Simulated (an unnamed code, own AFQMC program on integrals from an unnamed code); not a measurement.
# CuS (quartet): AFQMC on the coupled-cluster ladder, def2-SVP

Aim: compute CuS (quartet) with auxiliary-field quantum Monte Carlo on the same integrals as coupled cluster, and set the energies side by side.

Computed with the unnamed code, Gaussian basis, and an in-house AFQMC program on its integrals; all values are calculated. Level: def2-SVP, frozen cores.

The runs, in order: PBE (unrestricted); CCSD(T) on UHF; r2SCAN (unrestricted); PBE0 (unrestricted); B3LYP (unrestricted); CCSDT(Q) on UHF; wB97M-V (unrestricted); CCSD(T) on UHF; B2PLYP (unrestricted); CCSD(T) on UHF; PBE (unrestricted); r2SCAN (unrestricted); PBE0 (unrestricted); B3LYP (unrestricted); wB97M-V (unrestricted); B2PLYP (unrestricted); Phaseless AFQMC, CISD trial on UHF.

17 further runs of the same task are left out: 1 that didn't finish, 16 set aside as unsound or not needed. Runs told in other sessions of the task aren't counted.

### 1 What is computed

The geometry is a PBE0/def2-TZVP stationary point (not a proven minimum) of the parent state, kept for this charge and spin.

2 atoms, charge 0, spin multiplicity 4.

Atoms are counted from 1 here; the program's logs count them from 0.

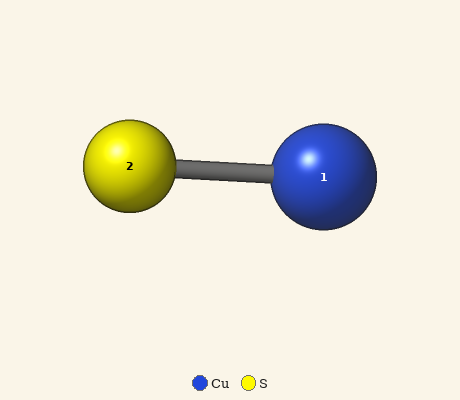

The geometry (copper blue, sulfur yellow); atoms are numbered from 1 in the order of the file.

### 2 PBE (unrestricted)

Input file in.yaml:

```yaml
crystal:
  periodic: [false, false, false]
  atoms:
    - {symbol: Cu, position_ang: [0.000000, 0.000000, 0.000000]}
    - {symbol: S, position_ang: [0.000000, 0.000000, 2.084103]}
basis:
  gaussian: {orbitals: def2-SVP}
magnetization: {spin_polarized: true, initial_magnetization: 3}
hamiltonian: {xc: {name: PBE}}
output: {orbitals: {seedname: orbitals}}
```

Launch:

```sh
$ dft run in.yaml --threads 1 --pin off --events-out ev --progress --plain --max-ram 8192MiB --backend cpu
```

Log:

```text
Functional definition: PBE
  name "PBE"
  cite "Perdew, Burke & Ernzerhof, Phys. Rev. Lett. 77, 3865 (1996) doi:10.1103/PhysRevLett.77.3865"
  parent pbe
  parameter kappa = 0.804
  parameter beta = 0.06672455060314922
  exchange = pbe_x(kappa = kappa, mu = beta*pi^2/3)
  correlation = pbe_c(beta = beta)
589 factors; their error is unknown
mean field evaluation 1: about -55450.6918 eV, gradient 2.2e1 eV
mean field evaluation 2: about -55362.7385 eV, gradient 1.5e2 eV
mean field evaluation 4: about -55452.2895 eV, gradient 6.6e0 eV
mean field evaluation 8: about -55452.4447 eV, gradient 1.2e-1 eV
mean field evaluation 16: about -55452.4448 eV, gradient 5.5e-5 eV
mean field evaluation 32: about -55451.6267 eV, gradient 6.2e-2 eV
mean field evaluation 64: about -55451.8512 eV, gradient 1.1e1 eV
mean field -55452.44478942 eV, -2037.8397589941 hartree, gradient 1.6e-5 eV, S^2 3.754197; 6 other end points of the search recorded, 0 dependent functions left out
reference -55452.44483576 eV, -2037.8397606972 hartree; 24, 21 occupied and 25, 28 virtual orbitals, 589 factors
Total energy: -55452.44483576 eV, -2037.8397606972 hartree
```

Wall time 4.7 s (1 thread of AMD EPYC 7R13 (Zen 3), shared host).

From the report: ⟨S²⟩ of the determinant 3.754 (pure quartet: 3.75).

### 3 CCSD(T) on UHF

in.yaml, as its differences from that of step 2:

```diff
@@ -8,3 +8,2 @@
 magnetization: {spin_polarized: true, initial_magnetization: 3}
-hamiltonian: {xc: {name: PBE}}
-output: {orbitals: {seedname: orbitals}}
+correlation: {method: ccsd_t, electrons: outside_noble_gas, hamiltonian_folder: ham}
```

Launch:

```sh
$ dft run in.yaml --threads 1 --pin off --events-out ev --progress --plain --max-ram 24576MiB --backend cuda --devices 0, --max-vram 18GiB
```

Log (excerpt; [...] marks lines left out):

```text
Functional definition: HF
  name "HF"
  cite "Fock, Z. Phys. 61, 126 (1930) doi:10.1007/BF01340294"
  parent pbe
[...]
506 factors; integrals over basis functions are off by at most 1.3e-3 eV
[...]
mean field -55404.31011719 eV, -2036.0708424166 hartree, gradient 3.8e-6 eV, S^2 3.759304; 27 other end points of the search recorded, 0 dependent functions left out
determinant -55404.31011719 eV, -2036.0708424166 hartree, with singles and doubles -55413.23625590 eV, -2036.3988719637 hartree
determinant -55404.21075923 eV, -2036.0671910788 hartree, with singles and doubles -55413.35453810 eV, -2036.4032187544 hartree
determinant -55403.90057970 eV, -2036.0557921912 hartree, with singles and doubles -55412.51167908 eV, -2036.3722442566 hartree
determinant -55403.89874736 eV, -2036.0557248542 hartree, with singles and doubles -55412.50951368 eV, -2036.3721646799 hartree
[...]
determinant -55402.27968073 eV, -2035.9962252530 hartree, with singles and doubles -55410.78681583 eV, -2036.3088567014 hartree
determinant -55404.31011719 eV, -2036.0708424166 hartree, with singles and doubles -55413.31697268 eV, -2036.4018382507 hartree
determinant -55404.21075923 eV, -2036.0671910788 hartree, with singles and doubles -55413.60824626 eV, -2036.4125423572 hartree
determinant -55403.11437235 eV, -2036.0268996042 hartree, with singles and doubles -55413.69246962 eV, -2036.4156375089 hartree
14 core orbitals not correlated: weight in the atoms' cores, before any rotation towards them, 1.000 or more for the frozen orbitals, at most 0.000 for the correlated occupied ones
reference -55403.11437235 eV, -2036.0268996042 hartree; 10, 7 occupied and 25, 28 virtual orbitals, 506 factors
second order -10.94569677 eV of doubles, -0.00000000 eV of singles
cycle   1  -10.57809409 eV  change    3.2e-6 eV  update   3.4e-6
perturbative correction -0.60904330 eV, -0.0223819286 hartree
Total energy: -55414.30150974 eV, -2036.4380193204 hartree
```

Run time: 12 s. Hardware: 1 × NVIDIA H100 80GB HBM3 with 1 thread of AMD EPYC 7R13 (Zen 3), shared host.

From the report: ⟨S²⟩ of the determinant 3.769 (pure quartet: 3.75); correlation -11.1871 eV; T1 0.073; largest double amplitude 0.09.

This run also writes the integrals to the folder ham.

### 4 r2SCAN (unrestricted)

in.yaml, as its differences from that of step 3:

```diff
@@ -8,2 +8,2 @@
 magnetization: {spin_polarized: true, initial_magnetization: 3}
-correlation: {method: ccsd_t, electrons: outside_noble_gas, hamiltonian_folder: ham}
+hamiltonian: {xc: {name: r2SCAN}}
```

Launch:

```sh
$ dft run in.yaml --threads 1 --pin off --events-out ev --progress --plain --max-ram 8192MiB --backend cpu
```

Log (excerpt; [...] marks lines left out):

```text
Functional definition: r2SCAN
  name "r2SCAN"
  cite "Furness, Kaplan, Ning, Perdew & Sun, J. Phys. Chem. Lett. 11, 8208 (2020) doi:10.1021/acs.jpclett.0c02405"
  cite "Furness, Kaplan, Ning, Perdew & Sun, J. Phys. Chem. Lett. 11, 9248 (2020) doi:10.1021/acs.jpclett.0c03077"
  parent r2scan
[...]
589 factors; their error is unknown
[...]
mean field -55462.84072289 eV, -2038.2218025023 hartree, gradient 3.1e-5 eV, S^2 3.760930; 9 other end points of the search recorded, 0 dependent functions left out
reference -55462.84074793 eV, -2038.2218034228 hartree; 24, 21 occupied and 25, 28 virtual orbitals, 589 factors
Total energy: -55462.84074793 eV, -2038.2218034228 hartree
```

It took 11 s on 1 thread of AMD EPYC 7R13 (Zen 3), shared host.

From the report: ⟨S²⟩ of the determinant 3.761 (pure quartet: 3.75).

### 5 PBE0 (unrestricted)

in.yaml, as its differences from that of step 4:

```diff
@@ -8,2 +8,3 @@
 magnetization: {spin_polarized: true, initial_magnetization: 3}
-hamiltonian: {xc: {name: r2SCAN}}
+hamiltonian: {xc: {name: PBE0}}
+output: {orbitals: {seedname: orbitals}}
```

Same command.

Log (excerpt; [...] marks lines left out):

```text
Functional definition: PBE0
  name "PBE0"
  cite "Adamo & Barone, J. Chem. Phys. 110, 6158 (1999) doi:10.1063/1.478522"
  cite "Perdew, Burke & Ernzerhof, Phys. Rev. Lett. 77, 3865 (1996) doi:10.1103/PhysRevLett.77.3865"
  parent pbe
[...]
506 factors; integrals over basis functions are off by at most 1.3e-3 eV
[...]
mean field -55453.09487064 eV, -2037.8636490382 hartree, gradient 3.0e-6 eV, S^2 3.760344; 2 other end points of the search recorded, 0 dependent functions left out
reference -55453.09490591 eV, -2037.8636503345 hartree; 24, 21 occupied and 25, 28 virtual orbitals, 506 factors
Total energy: -55453.09490591 eV, -2037.8636503345 hartree
```

It took 3.4 s on 1 thread of AMD EPYC 7R13 (Zen 3), shared host.

From the report: ⟨S²⟩ of the determinant 3.760 (pure quartet: 3.75).

### 6 B3LYP (unrestricted)

in.yaml, as its differences from that of step 5:

```diff
@@ -8,3 +8,2 @@
 magnetization: {spin_polarized: true, initial_magnetization: 3}
-hamiltonian: {xc: {name: PBE0}}
-output: {orbitals: {seedname: orbitals}}
+hamiltonian: {xc: {name: B3LYP}}
```

Launched as before.

Log (excerpt; [...] marks lines left out):

```text
Functional definition: B3LYP
  name "B3LYP"
  cite "Stephens, Devlin, Chabalowski & Frisch, J. Phys. Chem. 98, 11623 (1994) doi:10.1021/j100096a001"
  cite "Becke, Phys. Rev. A 38, 3098 (1988) doi:10.1103/PhysRevA.38.3098"
  cite "Lee, Yang & Parr, Phys. Rev. B 37, 785 (1988) doi:10.1103/PhysRevB.37.785"
  cite "Vosko, Wilk & Nusair, Can. J. Phys. 58, 1200 (1980) doi:10.1139/p80-159"
[...]
506 factors; integrals over basis functions are off by at most 1.3e-3 eV
[...]
mean field -55465.34929894 eV, -2038.3139909720 hartree, gradient 3.3e-5 eV, S^2 3.757869; 3 other end points of the search recorded, 0 dependent functions left out
reference -55465.34949827 eV, -2038.3139982972 hartree; 24, 21 occupied and 25, 28 virtual orbitals, 506 factors
Total energy: -55465.34949827 eV, -2038.3139982972 hartree
```

It took 2.2 s on 1 thread of AMD EPYC 7R13 (Zen 3), shared host.

From the report: ⟨S²⟩ of the determinant 3.758 (pure quartet: 3.75).

### 7 CCSDT(Q) on UHF

in.yaml, as its differences from that of step 6:

```diff
@@ -8,2 +8,2 @@
 magnetization: {spin_polarized: true, initial_magnetization: 3}
-hamiltonian: {xc: {name: B3LYP}}
+correlation: {method: ccsdt_q, electrons: outside_noble_gas}
```

Launch:

```sh
$ dft run in.yaml --threads 1 --pin off --events-out ev --progress --plain --max-ram 24576MiB --backend cuda --devices 0, --max-vram 18GiB
```

Log (excerpt; [...] marks lines left out):

```text
Functional definition: HF
  name "HF"
  cite "Fock, Z. Phys. 61, 126 (1930) doi:10.1007/BF01340294"
  parent pbe
[...]
842 factors; integrals over basis functions are off by at most 1.7e-7 eV
[...]
mean field -55404.31040636 eV, -2036.0708530435 hartree, gradient 6.4e-6 eV, S^2 3.759305; 27 other end points of the search recorded, 0 dependent functions left out
determinant -55404.31040636 eV, -2036.0708530435 hartree, with singles and doubles -55413.23658194 eV, -2036.3988839456 hartree
determinant -55404.21103705 eV, -2036.0672012885 hartree, with singles and doubles -55413.35485571 eV, -2036.4032304264 hartree
determinant -55403.90085783 eV, -2036.0558024123 hartree, with singles and doubles -55412.51197551 eV, -2036.3722551503 hartree
determinant -55403.89902574 eV, -2036.0557350844 hartree, with singles and doubles -55412.50981059 eV, -2036.3721755909 hartree
[...]
determinant -55404.31040636 eV, -2036.0708530435 hartree, with singles and doubles -55413.31730176 eV, -2036.4018503443 hartree
determinant -55404.21103705 eV, -2036.0672012885 hartree, with singles and doubles -55413.60857725 eV, -2036.4125545211 hartree
determinant -55403.11474762 eV, -2036.0269133951 hartree, with singles and doubles -55413.69282062 eV, -2036.4156504078 hartree
14 core orbitals not correlated: weight in the atoms' cores, before any rotation towards them, 1.000 or more for the frozen orbitals, at most 0.000 for the correlated occupied ones
reference -55403.11474762 eV, -2036.0269133951 hartree; 10, 7 occupied and 25, 28 virtual orbitals, 842 factors
second order -10.94566279 eV of doubles, -0.00000000 eV of singles
cycle   1  -9.57704676 eV  change     1.4e0 eV  update   2.2e-1
[...]
cycle  28  -11.26364168 eV  change   -5.1e-7 eV  update   6.0e-7
perturbative correction 0.00073317 eV, 0.0000269435 hartree
Total energy: -55414.37765613 eV, -2036.4408176485 hartree
```

Wall time 20 s (1 × NVIDIA H100 80GB HBM3 with 1 thread of AMD EPYC 7R13 (Zen 3), shared host).

From the report: ⟨S²⟩ of the determinant 3.769 (pure quartet: 3.75); correlation -11.2629 eV; T1 0.081; largest double amplitude 0.18.

### 8 wB97M-V (unrestricted)

in.yaml, as its differences from that of step 7:

```diff
@@ -8,2 +8,3 @@
 magnetization: {spin_polarized: true, initial_magnetization: 3}
-correlation: {method: ccsdt_q, electrons: outside_noble_gas}
+hamiltonian: {xc: {name: wB97M-V}}
+output: {orbitals: {seedname: orbitals}}
```

Launch:

```sh
$ dft run in.yaml --threads 1 --pin off --events-out ev --progress --plain --max-ram 8192MiB --backend cpu
```

Log (excerpt; [...] marks lines left out):

```text
Functional definition: wB97M-V
  name "wB97M-V"
  cite "Mardirossian & Head-Gordon, J. Chem. Phys. 144, 214110 (2016) doi:10.1063/1.4952647"
  cite "Becke, J. Chem. Phys. 107, 8554 (1997) doi:10.1063/1.475007"
  cite "Vydrov & Van Voorhis, J. Chem. Phys. 133, 244103 (2010) doi:10.1063/1.3521275"
  # Of w^i u^j: cxij and so on, Table III.
[...]
  gx(w, u) = 1 - cx + cx01*u + cx10*w
  gss(w, u) = css00 + css04*u^4 + css10*w + css20*w^2 + css43*w^4*u^3
  gos(w, u) = cos00 + cos10*w + (cos20 + cos21*u)*w^2 + (cos60 + cos61*u)*w^6
[...]
      + integral(e_c_pw_mod_opposite_spin*gos(b97_w_opposite, b97_u_opposite)) + vv10(b, c)
506 factors; integrals over basis functions are off by at most 1.3e-3 eV
105 factors; integrals over basis functions are off by at most 1.1e-4 eV
[...]
mean field -55460.28415834 eV, -2038.1278504883 hartree, gradient 1.3e-5 eV, S^2 3.761536; 2 other end points of the search recorded, 0 dependent functions left out
reference -55460.28420261 eV, -2038.1278521152 hartree; 24, 21 occupied and 25, 28 virtual orbitals, 506 factors
Total energy: -55460.28420261 eV, -2038.1278521152 hartree
```

It took 20 s on 1 thread of AMD EPYC 7R13 (Zen 3), shared host.

From the report: ⟨S²⟩ of the determinant 3.762 (pure quartet: 3.75).

### 9 CCSD(T) on UHF

Input file in.yaml:

```yaml
crystal:
  periodic: [false, false, false]
  atoms:
    - {symbol: Cu, position_ang: [0.000000, 0.000000, 0.000000]}
    - {symbol: S, position_ang: [0.000000, 0.000000, 2.084103]}
basis:
  gaussian: {orbitals: def2-TZVPP}
magnetization: {spin_polarized: true, initial_magnetization: 3}
correlation: {method: ccsd_t, electrons: outside_noble_gas}
```

Launch:

```sh
$ dft run in.yaml --threads 1 --pin off --events-out ev --progress --plain --max-ram 24576MiB --backend cuda --devices 0, --max-vram 18GiB
```

Log (excerpt; [...] marks lines left out):

```text
Functional definition: HF
  name "HF"
  cite "Fock, Z. Phys. 61, 126 (1930) doi:10.1007/BF01340294"
  parent pbe
[...]
694 factors; integrals over basis functions are off by at most 1.3e-3 eV
[...]
mean field -55414.65501871 eV, -2036.4510105354 hartree, gradient 3.9e-6 eV, S^2 3.764531; 27 other end points of the search recorded, 0 dependent functions left out
determinant -55414.65501871 eV, -2036.4510105354 hartree, with singles and doubles -55429.20016889 eV, -2036.9855349454 hartree
determinant -55414.54123989 eV, -2036.4468292410 hartree, with singles and doubles -55429.20622213 eV, -2036.9857573979 hartree
determinant -55414.22446707 eV, -2036.4351880545 hartree, with singles and doubles -55428.47259713 eV, -2036.9587971762 hartree
determinant -55414.20865653 eV, -2036.4346070278 hartree, with singles and doubles -55428.51817929 eV, -2036.9604722900 hartree
[...]
determinant -55412.69216206 eV, -2036.3788768840 hartree, with singles and doubles -55426.88838998 eV, -2036.9005786375 hartree
determinant -55414.65501871 eV, -2036.4510105354 hartree, with singles and doubles -55429.21012624 eV, -2036.9859008712 hartree
determinant -55414.54123989 eV, -2036.4468292410 hartree, with singles and doubles -55429.40523382 eV, -2036.9930709426 hartree
determinant -55413.20196381 eV, -2036.3976117527 hartree, with singles and doubles -55429.40655761 eV, -2036.9931195909 hartree
14 core orbitals not correlated: weight in the atoms' cores, before any rotation towards them, 1.000 or more for the frozen orbitals, at most 0.000 for the correlated occupied ones
reference -55413.20196381 eV, -2036.3976117527 hartree; 10, 7 occupied and 82, 85 virtual orbitals, 694 factors
second order -17.52048575 eV of doubles, -0.00000000 eV of singles
cycle   1  -16.20460562 eV  change   -1.2e-5 eV  update   4.4e-6
perturbative correction -0.95311107 eV, -0.0350261856 hartree
Total energy: -55430.35968050 eV, -2037.0281462112 hartree
```

Wall time 18 s (1 × NVIDIA H100 80GB HBM3 with 1 thread of AMD EPYC 7R13 (Zen 3), shared host).

From the report: ⟨S²⟩ of the determinant 3.775 (pure quartet: 3.75); correlation -17.1577 eV; T1 0.066; largest double amplitude 0.07.

### 10 B2PLYP (unrestricted)

Input file in.yaml:

```yaml
crystal:
  periodic: [false, false, false]
  atoms:
    - {symbol: Cu, position_ang: [0.000000, 0.000000, 0.000000]}
    - {symbol: S, position_ang: [0.000000, 0.000000, 2.084103]}
basis:
  gaussian: {orbitals: def2-SVP}
magnetization: {spin_polarized: true, initial_magnetization: 3}
hamiltonian: {xc: {name: B2PLYP}}
correlation: {electrons: outside_noble_gas}
```

Launch:

```sh
$ dft run in.yaml --threads 1 --pin off --events-out ev --progress --plain --max-ram 8192MiB --backend cpu
```

Log (excerpt; [...] marks lines left out):

```text
Functional definition: B2PLYP
  name "B2PLYP"
  cite "Grimme, J. Chem. Phys. 124, 034108 (2006) doi:10.1063/1.2148954"
  cite "Becke, Phys. Rev. A 38, 3098 (1988) doi:10.1103/PhysRevA.38.3098"
  cite "Lee, Yang & Parr, Phys. Rev. B 37, 785 (1988) doi:10.1103/PhysRevB.37.785"
[...]
506 factors; integrals over basis functions are off by at most 1.3e-3 eV
[...]
mean field -55446.73382708 eV, -2037.6298849993 hartree, gradient 2.8e-6 eV, S^2 3.767536; 8 other end points of the search recorded, 0 dependent functions left out
14 core orbitals not correlated: weight in the atoms' cores, before any rotation towards them, 1.000 or more for the frozen orbitals, at most 0.000 for the correlated occupied ones
reference -55446.73395198 eV, -2037.6298895893 hartree; 10, 7 occupied and 25, 28 virtual orbitals, 506 factors
second order -13.14556364 eV of doubles, -0.00000000 eV of singles
Total energy: -55450.28325417 eV, -2037.7603240386 hartree
```

It took 9 s on 1 thread of AMD EPYC 7R13 (Zen 3), shared host.

From the report: ⟨S²⟩ of the determinant 3.768 (pure quartet: 3.75).

### 11 CCSD(T) on UHF

Input file in.yaml:

```yaml
crystal:
  periodic: [false, false, false]
  atoms:
    - {symbol: Cu, position_ang: [0.000000, 0.000000, 0.000000]}
    - {symbol: S, position_ang: [0.000000, 0.000000, 2.084103]}
basis:
  gaussian: {orbitals: "def2-QZVPP.json"}
magnetization: {spin_polarized: true, initial_magnetization: 3}
correlation: {method: ccsd_t, electrons: outside_noble_gas}
```

Launch:

```sh
$ dft run in.yaml --threads 1 --pin off --events-out ev --progress --plain --max-ram 24576MiB --backend cuda --devices 0, --max-vram 18GiB
```

Log (excerpt; [...] marks lines left out):

```text
Functional definition: HF
  name "HF"
  cite "Fock, Z. Phys. 61, 126 (1930) doi:10.1007/BF01340294"
  parent pbe
[...]
1117 factors; integrals over basis functions are off by at most 1.1e-3 eV
[...]
mean field -55416.14681964 eV, -2036.5058332085 hartree, gradient 4.9e-6 eV, S^2 3.765559; 18 other end points of the search recorded, 0 dependent functions left out
determinant -55416.14681964 eV, -2036.5058332085 hartree, with singles and doubles -55431.74837280 eV, -2037.0791797120 hartree
determinant -55416.02859100 eV, -2036.5014883861 hartree, with singles and doubles -55431.75070321 eV, -2037.0792653529 hartree
determinant -55415.71820304 eV, -2036.4900818390 hartree, with singles and doubles -55431.04191034 eV, -2037.0532176953 hartree
determinant -55415.69785793 eV, -2036.4893341698 hartree, with singles and doubles -55431.09502890 eV, -2037.0551697663 hartree
[...]
determinant -55412.79314495 eV, -2036.3825879367 hartree, with singles and doubles -55428.42776600 eV, -2036.9571496628 hartree
determinant -55416.14681964 eV, -2036.5058332085 hartree, with singles and doubles -55431.71420839 eV, -2037.0779241928 hartree
determinant -55416.02859100 eV, -2036.5014883861 hartree, with singles and doubles -55431.88149838 eV, -2037.0840719867 hartree
determinant -55414.64570393 eV, -2036.4506682236 hartree, with singles and doubles -55431.86895210 eV, -2037.0836109192 hartree
14 core orbitals not correlated: weight in the atoms' cores, before any rotation towards them, 1.000 or more for the frozen orbitals, at most 0.000 for the correlated occupied ones
reference -55414.64570393 eV, -2036.4506682236 hartree; 10, 7 occupied and 146, 149 virtual orbitals, 1117 factors
second order -18.67059060 eV of doubles, -0.00000000 eV of singles
cycle   1  -17.22325361 eV  change   -5.4e-6 eV  update   3.4e-6
perturbative correction -1.11126523 eV, -0.0408382440 hartree
Total energy: -55432.98022277 eV, -2037.1244493634 hartree
```

Wall time 23 s (1 × NVIDIA H100 80GB HBM3 with 1 thread of AMD EPYC 7R13 (Zen 3), shared host).

From the report: ⟨S²⟩ of the determinant 3.776 (pure quartet: 3.75); correlation -18.3345 eV; T1 0.068; largest double amplitude 0.07.

### 12 PBE (unrestricted)

Input file in.yaml:

```yaml
crystal:
  periodic: [false, false, false]
  atoms:
    - {symbol: Cu, position_ang: [0.000000, 0.000000, 0.000000]}
    - {symbol: S, position_ang: [0.000000, 0.000000, 2.084103]}
basis:
  gaussian: {orbitals: def2-TZVP}
magnetization: {spin_polarized: true, initial_magnetization: 3}
hamiltonian: {xc: {name: PBE}}
output: {orbitals: {seedname: orbitals}}
```

Launch:

```sh
$ dft run in.yaml --threads 1 --pin off --events-out ev --progress --plain --max-ram 8192MiB --backend cpu
```

Log:

```text
Functional definition: PBE
  name "PBE"
  cite "Perdew, Burke & Ernzerhof, Phys. Rev. Lett. 77, 3865 (1996) doi:10.1103/PhysRevLett.77.3865"
  parent pbe
  parameter kappa = 0.804
  parameter beta = 0.06672455060314922
  exchange = pbe_x(kappa = kappa, mu = beta*pi^2/3)
  correlation = pbe_c(beta = beta)
714 factors; their error is unknown
mean field evaluation 1: about -55462.4725 eV, gradient 1.6e1 eV
mean field evaluation 2: about -55422.5623 eV, gradient 1.3e2 eV
mean field evaluation 4: about -55463.1406 eV, gradient 4.0e0 eV
mean field evaluation 8: about -55463.1527 eV, gradient 3.7e-1 eV
mean field evaluation 16: about -55463.1531 eV, gradient 6.9e-5 eV
mean field evaluation 32: about -55460.1830 eV, gradient 5.2e0 eV
mean field evaluation 64: about -55462.0139 eV, gradient 7.4e0 eV
mean field -55463.15307621 eV, -2038.2332812751 hartree, gradient 2.1e-5 eV, S^2 3.755745; 8 other end points of the search recorded, 0 dependent functions left out
reference -55463.15311560 eV, -2038.2332827228 hartree; 24, 21 occupied and 58, 61 virtual orbitals, 714 factors
Total energy: -55463.15311560 eV, -2038.2332827228 hartree
```

It took 7.5 s on 1 thread of AMD EPYC 7R13 (Zen 3), shared host.

From the report: ⟨S²⟩ of the determinant 3.756 (pure quartet: 3.75).

[end of part 1 of 2]
